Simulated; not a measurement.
# Formation energy of Sb_Al in AlN

Sb on an Al site (Sb_Al) in AlN (P6₃mc), in a supercell of 72 atoms. The energies are r²SCAN results of an electronic-structure code. Formation energies are given with chemical potentials of the pure elements. For Al that is the Al-rich limit. Other conditions shift all charge states alike, by an amount that depends on the compounds of Sb too. The solid line is the lowest formation energy, dotted lines continue each charge state, and the slope is the charge.

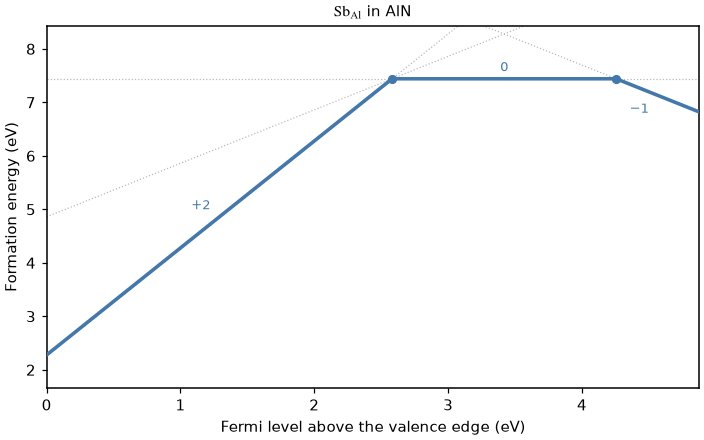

From the valence edge to the conduction edge the lowest charge state goes +2 → 0 → −1. The transition levels are ε(+2/0) = 2.58 eV and ε(0/−1) = 4.26 eV, counted from the valence edge. +1 is never the lowest state: the defect goes from +2 straight to 0, which is called negative-U behaviour.

| charge state | formation energy at the valence edge (eV) | at the conduction edge (eV) |
| --- | --- | --- |
| +2 | 2.28 | 12.03 |
| +1 | 4.86 | 9.74 |
| 0 | 7.44 | 7.44 |
| −1 | 11.70 | 6.82 |

Charge states from +2 to −1 were run. Charged states carry corrections for the periodic images and the potential's zero, of up to 1.67 eV. The gap is 4.88 eV in r²SCAN, as a rule still less than the measured one. Sb is taken from the pure element. If one of its compounds is more stable under these conditions, the defect costs more, by the same amount in every charge state.

Unless a measurement is named, the values are calculated.

Measured cost of this study's runs, whether or not they are used above, all on 4 threads of Intel Xeon Platinum 8488C (Sapphire Rapids), shared host:

| run | level | formula | atoms | charge | k-mesh | cutoff | runs | wall time |
| --- | --- | --- | --- | --- | --- | --- | --- | --- |
| relaxation of atoms | r2SCAN, spin-polarised | Al35SbN36 | 72 | -1 | 1×1×1 | 500 eV | 1 | 4.2 min |
| relaxation of atoms | r2SCAN | Al35SbN36 | 72 | 0 | 1×1×1 | 500 eV | 1 | 91 s |
| relaxation of atoms | r2SCAN, spin-polarised | Al35SbN36 | 72 | +1 | 1×1×1 | 500 eV | 1 | 3.6 min |
| relaxation of atoms | r2SCAN | Al35SbN36 | 72 | +2 | 1×1×1 | 500 eV | 1 | 44 s |
| relaxation of atoms and bands | r2SCAN | AlN | 8 | 0 | 3×3×1 | 500 eV | 1 | 6.9 s |
| SCF and fields at the nuclei, from a saved state | r2SCAN, spin-polarised | Al35SbN36 | 72 | -1 | 2×2×2 | 500 eV | 1 | 2.1 min |
| SCF, from a saved state | r2SCAN | Al35SbN36 | 72 | 0 | 2×2×2 | 500 eV | 4 | 35 to 40 s each |
| SCF and fields at the nuclei, from a saved state | r2SCAN, spin-polarised | Al35SbN36 | 72 | +1 | 2×2×2 | 500 eV | 1 | 99 s |
| SCF, from a saved state | r2SCAN | Al35SbN36 | 72 | +2 | 2×2×2 | 500 eV | 1 | 39 s |
| SCF and bands | r2SCAN | AlN | 8 | 0 | 6×6×2 | 500 eV | 1 | 4.3 s |
| place-levels (post-processing) | r2SCAN | Al35SbN36 | 72 | 0 | – | – | 1 | 0.46 s |

Each time is that of one step. Some steps read the files of earlier runs, which need not all be listed here.
